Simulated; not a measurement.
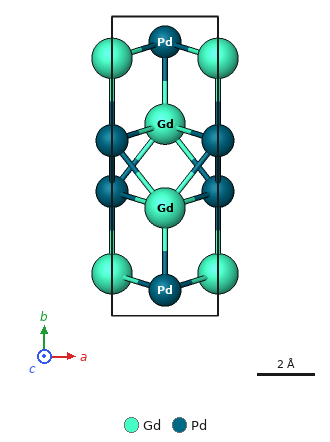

*The structure as given in the input (ball-and-stick view of the cell 2 times as large as that of the calculation, set on its symmetry axes, along the c axis).*

## Single-point calculation, with input and output: GdPd

The run: single-point calculation of GdPd (Cmcm, 4 atoms in the cell). Method and program: DFT PBE, scalar-relativistic, plane waves, PAW; levels and slopes on a dense k mesh at the converged density, spin-polarised.

The structure derives from an entry of the Crystallography Open Database. Figures and captions count atoms from 1; the log counts them from 0 in places.

Input file:
```yaml
crystal:
  lattice:
    - [1.868, -5.275, 0.0]
    - [1.868, 5.275, 0.0]
    - [0.0, 0.0, 4.548]
  atoms:
    - { symbol: Gd, position: [0.86, 0.14, 0.25], spin: 7.0 }
    - { symbol: Gd, position: [0.14, 0.86, 0.75], spin: 7.0 }
    - { symbol: Pd, position: [0.585, 0.415, 0.25] }
    - { symbol: Pd, position: [0.415, 0.585, 0.75] }
basis:
  ecutwfc: 420
kpoints:
  mp_grid: { grid: [12, 12, 10] }
hamiltonian:
  xc: pbe
  pseudopotentials: { kind: paw }
scf:
  occupations: { method: gaussian, width: 0.05 }
output:
  forces: true
  eigenvalues: true
  eigenstates:
    nscf_kmesh: { grid: [20, 20, 16] }
    top_band: c6
    de_dk: true
    localisation: true
  stress: true
  populations: true
checkpoint:
  write: ck
  compress: false
  write_wavefunctions: false
  write_every: 100000
magnetization:
  spin_polarized: true
```

Launch command:
```bash
dft run input.yaml --threads 1 --pin off --max-ram 3072MiB --backend cpu --events-out ev --progress --plain --runs-dir out
```

The program's output:
```
Gd: projections on atomic orbitals take those of the free atom [Kr 4d10] 4f7 5s2 5p6 5d1 6s2, of charge +0.00 (hamiltonian.pseudopotentials.projection_atoms); the dataset's partial waves leave at most 2.5e-4 of an orbital's norm unspanned inside its sphere
Engine: dft, aarch64-unknown-linux-gnu
Pseudopotentials: kind: paw
Pseudopotential: Gd, paw, valence charge 18, recommended cutoff 420 eV (normal), Gd.paw
Pseudopotential: Pd, paw, valence charge 18, recommended cutoff 420 eV (normal), Pd.paw
Functional definition: PBE
  parameter kappa = 0.804
  parameter beta = 0.06672455060314922
  exchange = pbe_x(kappa = kappa, mu = beta*pi^2/3)
  correlation = pbe_c(beta = beta)
Crystal: 4 atoms, lattice volume = 89.629 Å³
Basis set: ecut = 420 eV, 1745 PW (Γ), exchange–correlation on 80×80×64 points (8 copies of the dense FFT grid, shifted against one another)
Bands: 52, of which v1, the nominal top of the filled ones, is band 36 counted from 1 (35 counted from 0)
Symmetry: 8 space group operations
Space group: Cmcm (ITA 63), of the structure as read, at distance tolerance 4.5e-5 Å
Magnetic group: BNS 63.457 (UNI 555), of the structure as read, at distance tolerance 4.5e-5 Å
k-points: 258 of 1440
Non-local potential: Gd, projectors of the file, l = 0: 3, l = 1: 2, l = 2: 2, l = 3: 3
Non-local potential: Pd, projectors of the file, l = 0: 2, l = 1: 2, l = 2: 2, l = 3: 1
PAW form: soft (Blöchl's): semilocal exchange-correlation on the pseudo side does not see the compensation charge
PAW one-centre angular grid: Gd, 590 points (default); XC on 64 Gauss nodes
PAW one-centre angular grid: Pd, 590 points (default); XC on 64 Gauss nodes
Initial density: superposition of atomic densities (chi_scale 0.1, normalization cell, long waves kept (reshape's long-wave potential 0.00 eV rms))
Starting moments: Σ|m| = 14 μB on 2 of 4 sites
Initial wavefunctions: pseudopotential atomic-orbital guess
Functional: x = pbe(κ = 0.804, μ = 0.2195149727645171), c = pbe(β = 0.06672455060314922)
SCF iter   1: F=—  HF=-32648.265255 eV  |F-HF|=—  |Δ(HF+E_count)|=         —  Δρ=2.50e-1 (↑2.50e-1 ↓2.33e-1)  dr2=4.09e2  dr2_m=9.77e-2  M=13.312 μB ∫|m|=14.429 μB  β_m=0.30  ethr=3.10e-3  ⟨swp⟩=5.9  Hψ=85437  notcnv=0  defer=50
Mixer restart at iter 1: flushing history
preconditioner: auto → Kerker (q_TF=auto, 2.631 Å⁻¹)  [metal: Δε(μ)=0.001 eV  Ē_g=9.482 eV  σ=0.050 eV  W_gap=0.01  n_scr=26 (ndim 8)  ℏωp=28.3 eV  f_vac=0.000  D(μ)=7.12/eV (n_scr^D=88)]
spin=Collinear: Kerker preconditioning applied to the charge; magnetization (m = ρ↑ − ρ↓) channel mixes plain (no charge-response kernel on spin).
SCF iter   2: F=—  HF=-32612.891150 eV  |F-HF|=—  |Δ(HF+E_count)|=    3.54e1  Δρ=3.18e-2 (↑3.17e-2 ↓3.18e-2)  dr2=1.83e0  dr2_m=8.86e-2  M=13.867 μB ∫|m|=13.886 μB  β_m=0.29  ethr=3.10e-3  ⟨swp⟩=4.0  Hψ=78164  notcnv=0  defer=2045
SCF iter   3: F=—  HF=-32612.870139 eV  |F-HF|=—  |Δ(HF+E_count)|=   2.10e-2  Δρ=2.17e-2 (↑2.17e-2 ↓2.06e-2)  dr2=8.66e-1  dr2_m=8.27e-2  M=13.884 μB ∫|m|=13.904 μB  β_m=0.52  ethr=2.54e-3  ⟨swp⟩=2.6  Hψ=46753  notcnv=0  defer=2027
SCF iter   4: F=—  HF=-32613.168128 eV  |F-HF|=—  |Δ(HF+E_count)|=   2.98e-1  Δρ=1.22e-2 (↑4.78e-3 ↓1.22e-2)  dr2=1.59e-1  dr2_m=3.50e-2  M=14.000 μB ∫|m|=14.011 μB  β_m=0.61  ethr=1.20e-3  ⟨swp⟩=2.5  Hψ=57715  notcnv=0  defer=2012
SCF iter   5: F=—  HF=-32613.419785 eV  |F-HF|=—  |Δ(HF+E_count)|=   2.52e-1  Δρ=9.50e-3 (↑2.09e-3 ↓9.50e-3)  dr2=5.55e-2  dr2_m=2.43e-2  M=14.125 μB ∫|m|=14.135 μB  β_m=0.70  ethr=2.21e-4  ⟨swp⟩=2.6  Hψ=51535  notcnv=0  defer=2012
SCF iter   6: F=—  HF=-32613.590566 eV  |F-HF|=—  |Δ(HF+E_count)|=   1.71e-1  Δρ=3.11e-3 (↑2.59e-3 ↓3.11e-3)  dr2=6.08e-2  dr2_m=8.81e-4  M=14.365 μB ∫|m|=14.397 μB  β_m=0.74  ethr=7.71e-5  ⟨swp⟩=2.9  Hψ=54203  notcnv=0  defer=2017
SCF iter   7: F=—  HF=-32613.581743 eV  |F-HF|=—  |Δ(HF+E_count)|=   8.82e-3  Δρ=1.96e-3 (↑1.96e-3 ↓1.86e-3)  dr2=2.60e-2  dr2_m=4.64e-5  M=14.380 μB ∫|m|=14.418 μB  β_m=0.87  ethr=7.71e-5  ⟨swp⟩=2.2  Hψ=39581  notcnv=0  defer=2015
SCF iter   8: F=—  HF=-32613.579492 eV  |F-HF|=—  |Δ(HF+E_count)|=   2.25e-3  Δρ=4.79e-4 (↑2.99e-4 ↓4.79e-4)  dr2=8.67e-4  dr2_m=3.97e-5  M=14.361 μB ∫|m|=14.399 μB  β_m=0.94  ethr=3.60e-5  ⟨swp⟩=2.0  Hψ=35727  notcnv=0  defer=2018
SCF iter   9: F=—  HF=-32613.579427 eV  |F-HF|=—  |Δ(HF+E_count)|=   6.53e-5  Δρ=2.66e-4 (↑9.21e-5 ↓2.66e-4)  dr2=7.53e-5  dr2_m=1.93e-5  M=14.372 μB ∫|m|=14.413 μB  β_m=0.97  ethr=1.20e-6  ⟨swp⟩=2.0  Hψ=45444  notcnv=0  defer=2018
SCF iter  10: F=—  HF=-32613.579494 eV  |F-HF|=—  |Δ(HF+E_count)|=   6.71e-5  Δρ=3.80e-5 (↑1.52e-5 ↓3.80e-5)  dr2=1.38e-6  dr2_m=3.70e-7  M=14.369 μB ∫|m|=14.409 μB  β_m=0.98  ethr=1.05e-7  ⟨swp⟩=2.0  Hψ=44256  notcnv=0  defer=2013
SCF iter  11: F=—  HF=-32613.579498 eV  |F-HF|=—  |Δ(HF+E_count)|=   3.70e-6  Δρ=1.29e-5 (↑4.74e-6 ↓1.29e-5)  dr2=1.80e-7  dr2_m=3.94e-8  M=14.368 μB ∫|m|=14.409 μB  β_m=0.99  ethr=1.92e-9  ⟨swp⟩=2.0  Hψ=43756  notcnv=0  defer=2013
SCF iter  12: F=—  HF=-32613.579498 eV  |F-HF|=—  |Δ(HF+E_count)|=   2.85e-7  Δρ=1.83e-6 (↑1.52e-6 ↓1.83e-6)  dr2=2.12e-8  dr2_m=2.04e-10  M=14.368 μB ∫|m|=14.408 μB  β_m=1.00  ethr=2.50e-10  ⟨swp⟩=2.0  Hψ=42515  notcnv=0  defer=2013
SCF iter  13: F=—  HF=-32613.579498 eV  |F-HF|=—  |Δ(HF+E_count)|=   1.15e-9  Δρ=9.28e-7 (↑5.12e-7 ↓9.28e-7)  dr2=1.09e-9  dr2_m=1.51e-10  M=14.368 μB ∫|m|=14.408 μB  β_m=1.00  ethr=2.94e-11  ⟨swp⟩=2.1  Hψ=41473  notcnv=0  defer=2013
SCF iter  14: F=—  HF=-32613.579498 eV  |F-HF|=—  |Δ(HF+E_count)|=  5.86e-10  Δρ=2.15e-7 (↑1.62e-7 ↓2.15e-7)  dr2=1.14e-10  dr2_m=1.79e-12  M=14.368 μB ∫|m|=14.408 μB  β_m=1.00  ethr=1.52e-12  ⟨swp⟩=2.0  Hψ=42789  notcnv=0  defer=2013
SCF iter  15: F=—  HF=-32613.579498 eV  |F-HF|=—  |Δ(HF+E_count)|=  7.28e-11  Δρ=8.24e-8 (↑7.25e-8 ↓8.24e-8)  dr2=2.90e-11  dr2_m=3.24e-13  M=14.368 μB ∫|m|=14.408 μB  β_m=1.00  ethr=1.00e-12  ⟨swp⟩=1.6  Hψ=35738  notcnv=0  defer=2013
SCF iter  16: F=—  HF=-32613.579498 eV  |F-HF|=—  |Δ(HF+E_count)|=  3.64e-12  Δρ=3.90e-8 (↑3.89e-8 ↓3.90e-8)  dr2=5.25e-12  dr2_m=5.11e-14  M=14.368 μB ∫|m|=14.408 μB  β_m=0.90  ethr=1.00e-12  ⟨swp⟩=1.0  Hψ=26832  notcnv=0  defer=2013
SCF iter  17: F=-32613.579498 eV  HF=-32613.579498 eV  |F-HF|=0.00e0  |Δ(HF+E_count)|=  1.09e-11  Δρ=2.68e-8 (↑9.79e-9 ↓2.68e-8)  dr2=5.08e-13  dr2_m=1.79e-13  M=14.368 μB ∫|m|=14.408 μB  ethr=1.00e-12  ⟨swp⟩=12.3  Hψ=135130  notcnv=0
SCF 1 converged in 17 iterations: F = -32613.579498 eV  dr2 = 5.08e-13
  greatest PAW one-centre occupation: 0.999 electrons in one spin orbital (limit 2), on the Gd atom at site 1 (counted from 0), in its partial waves of l = 0
```

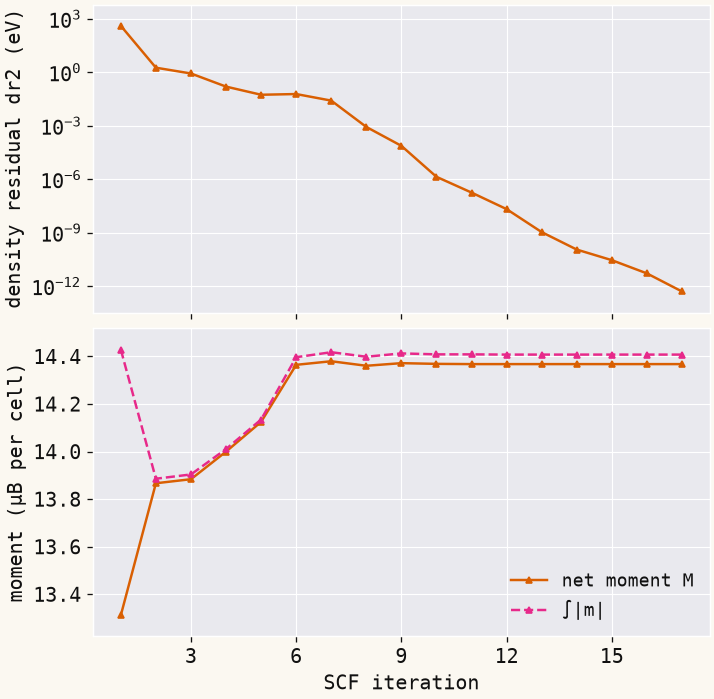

*Convergence of the self-consistent field: density residual dr2 and magnetic moment against the SCF iteration.*

The residual falls almost steadily, with no more than small rises. The net moment goes from 13.3 to 14.4 μB per cell.

```
NSCF: frozen V_eff on 999 k-points
SCF converged after 17 iterations
Magnetization: 14.3681 μB (43.1841 up, 28.8159 down)
Absolute magnetization: 14.4101 μB (∫|ρ↑−ρ↓|, with the PAW one-centre terms)
Spin contamination: 0.0293 ħ² per cell (⟨S²⟩ above its minimum at these occupations)
Per-site moments (μB) at R_I (Å): [(6.9749344450751325, 1.196765625), (6.974934445075134, 1.196765625), (0.0022931732152986673, 1.1946642555448632), (0.0022931732152987492, 1.1946642555448632)]
Free energy (F): -32613.579498 eV
Harris-Foulkes:  -32613.579498 eV  (|F-HF|=0.00e0)
Internal energy: -32613.575489 eV  (E = F + TS)
E sigma→0 (E₀):  -32613.577493 eV
Entropy (-TS):   -0.004009 eV (-1.002 meV/atom)
Fermi energy:    15.955852 eV
--- Per-component energies (eV) ---
  E_band       = -369.091716
  E_kinetic    = 1839.781465
  E_local      = -8257.416962  (includes V_loc(G=0)·N_el)
  E_nonlocal   = 1010.863237
  E_hartree    = 3420.371165
  E_xc         = -806.857309
  E_vxc        = -932.917658  (∫ρ·V_xc dr)
  E_paw        = -20400.579830  (= ΣΔE_a)
  E_vpaw       = -870.144482  (= ΣTr[D̂ρ^β])
  E_aug_tail   = 0.000394  (compensation charges beyond the density's cutoff)
  E_ewald      = -9419.737650
  E_smearing   = -0.004009  (= −TS)
  E_closure    = 0.000000  (closes the sum)
  Σ components = -32613.579498   (vs F -32613.579498, Δ=0.00e0)
--- Forces (eV/Å), atoms counted from 1 ---
  atom   1  Gd     0.00000000    -0.13891777     0.00000000
  atom   2  Gd     0.00000000     0.13891777     0.00000000
  atom   3  Pd     0.00000000    -0.04224083     0.00000000
  atom   4  Pd     0.00000000     0.04224083     0.00000000
  max |Σ_I F_I| component: 6.94e-18 eV/Å
--- Stress (GPa, compression-positive) ---
        2.925851       0.000000       0.000000
        0.000000       3.238374       0.000000
        0.000000       0.000000       3.030656
  P = ⅓ Tr σ = 3.0650 GPa (30.650 kbar)
--- Band table (eV; the first three rows and the last of 516) ---
  k-point 0 ↑: bands = ["-68.7954", "-68.7864", "-34.5709", "-34.5603", "-34.5297", "-34.4973", "-34.4873", "-34.4856", "-29.1424", "-29.1034", "-6.7623", "-6.6556", "-6.4752", "-6.4275", "-6.4131", "-6.4049", "9.8231", "11.0970", "11.2232", "11.2599", "11.2919", "11.3223", "11.3234", "11.3452", "11.3625", "11.3781", "11.3796", "11.4085", "11.4130", "11.4150", "11.4158", "11.5958", "11.6895", "11.9883", "12.2190", "12.3557", "12.9126", "12.9690", "13.2017", "13.3252", "13.7436", "14.1329", "16.7289", "16.8984", "17.1417", "17.7665", "18.2766", "18.4784", "18.5810", "19.7376", "20.5728", "20.7173"]
  k-point 1 ↑: bands = ["-68.7952", "-68.7866", "-34.5712", "-34.5620", "-34.5272", "-34.4971", "-34.4879", "-34.4859", "-29.1411", "-29.1041", "-6.7542", "-6.6551", "-6.4740", "-6.4350", "-6.4242", "-6.4072", "9.9302", "11.1091", "11.2188", "11.2623", "11.2867", "11.3221", "11.3281", "11.3545", "11.3625", "11.3687", "11.3812", "11.4073", "11.4105", "11.4115", "11.4136", "11.5589", "11.7303", "12.0306", "12.3165", "12.3951", "12.7912", "13.1431", "13.1709", "13.3112", "13.6398", "14.1956", "16.6502", "16.7975", "17.1550", "17.6729", "18.1606", "18.2587", "18.5015", "20.0149", "20.4994", "20.8400"]
  k-point 2 ↑: bands = ["-68.7946", "-68.7873", "-34.5719", "-34.5658", "-34.5215", "-34.4962", "-34.4897", "-34.4867", "-29.1377", "-29.1062", "-6.7306", "-6.6523", "-6.4705", "-6.4570", "-6.4546", "-6.4137", "10.2396", "11.1446", "11.2123", "11.2696", "11.2798", "11.3081", "11.3368", "11.3460", "11.3725", "11.3762", "11.3781", "11.3960", "11.4057", "11.4089", "11.4190", "11.5085", "11.8455", "12.1466", "12.4996", "12.5069", "12.7096", "13.0296", "13.2769", "13.3605", "13.4445", "14.3955", "16.0551", "16.9494", "17.0657", "17.4119", "17.6266", "18.1666", "18.4467", "20.2461", "20.4223", "20.5364"]
  k-point 257 ↓: bands = ["-68.7971", "-68.7971", "-34.5817", "-34.5817", "-34.5085", "-34.5085", "-34.4976", "-34.4976", "-26.0347", "-26.0347", "-4.6129", "-4.6129", "-4.1661", "-4.1661", "-4.1306", "-4.1306", "12.1772", "12.1772", "12.2708", "12.2708", "12.5029", "12.5029", "12.9867", "12.9867", "13.2695", "13.2695", "13.3752", "13.3752", "15.3551", "15.3551", "16.5097", "16.5097", "16.5613", "16.5613", "16.6037", "16.6037", "16.6191", "16.6191", "16.6721", "16.6721", "16.7476", "16.7476", "16.7525", "16.7525", "18.3256", "18.3256", "19.1147", "19.1147", "19.6070", "19.6070", "20.8784", "20.8784"]
--- Löwdin populations: 4 sites ---
  site symbol       q [e]    m [muB]
     0     Gd     18.4365     7.1822
     1     Gd     18.4365     7.1822
     2     Pd     17.2537    -0.0027
     3     Pd     17.2537    -0.0027
  spilling = 0.008607 (of n_electrons = 72.000000)
--- Fermi surface from the table of eigenstates, both spin states counted (twice the sheets' area in a run without spin) ---
  How far the three rows differ hints at the mesh's error and does not bound it.
  reading                E - E_F (eV)   area (Å⁻²)  resistivity times mean free path along x, y, z (Ω·m²), under one mean free path over the surface
  by tetrahedra          not read: the table's bands end at the surface's level or under it (raise output.eigenstates.top_band)
  by the states' slopes  not read: the table lacks a row of a band that the level cuts (widen output.eigenstates.e_range, raise output.eigenstates.top_band)
  on every second point  not read: the table's bands end at the surface's level or under it (raise output.eigenstates.top_band)
```

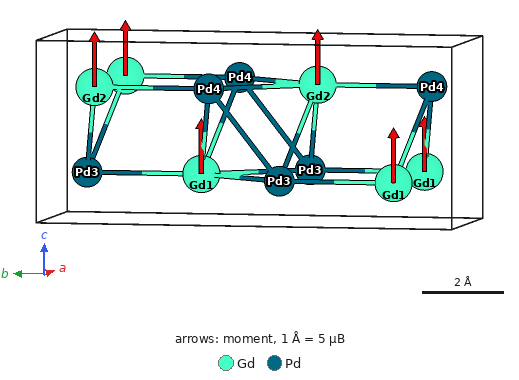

*Magnetic moments of the sites as red arrows (ball-and-stick view of the cell 2 times as large as that of the calculation, set on its symmetry axes, seen at an oblique angle; atoms are numbered from 1 in the order of the input); small moments hardly show. The run is collinear, so the axis drawn is arbitrary.*

Site moments: Gd1, Gd2 (6.97 μB). They are counted near the atoms and needn't add up to the moment of the cell.

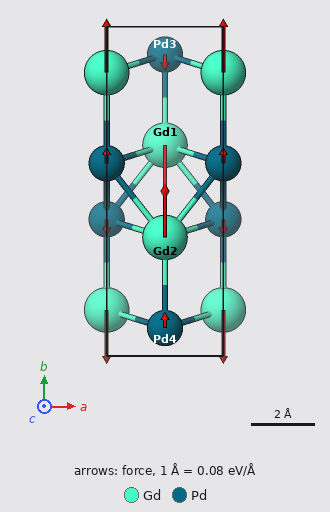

*Forces on the atoms as red arrows (ball-and-stick view of the cell 2 times as large as that of the calculation, set on its symmetry axes, along the c axis; atoms are numbered from 1 in the order of the input).*

The largest act on Gd1, Gd2 (0.14 eV/Å); Pd3, Pd4 (0.04 eV/Å). The geometry is not a stationary point of this energy.

Key numbers:

```tsv
quantity	value
outcome	converged
space group (tolerance 0.01 Å)	Cmcm (63)
electrons treated	72
free energy	−32613.5795 eV
Fermi energy	15.956 eV
net moment of the cell	14.37 μB
integrated absolute moment	14.41 μB
pressure	3.06 GPa
largest force (length of the vector)	0.139 eV/Å
hardware	1 thread of Arm Neoverse V2, 112 GiB of memory available, shared host
wall time	10 min
peak memory	1.7 GiB
```
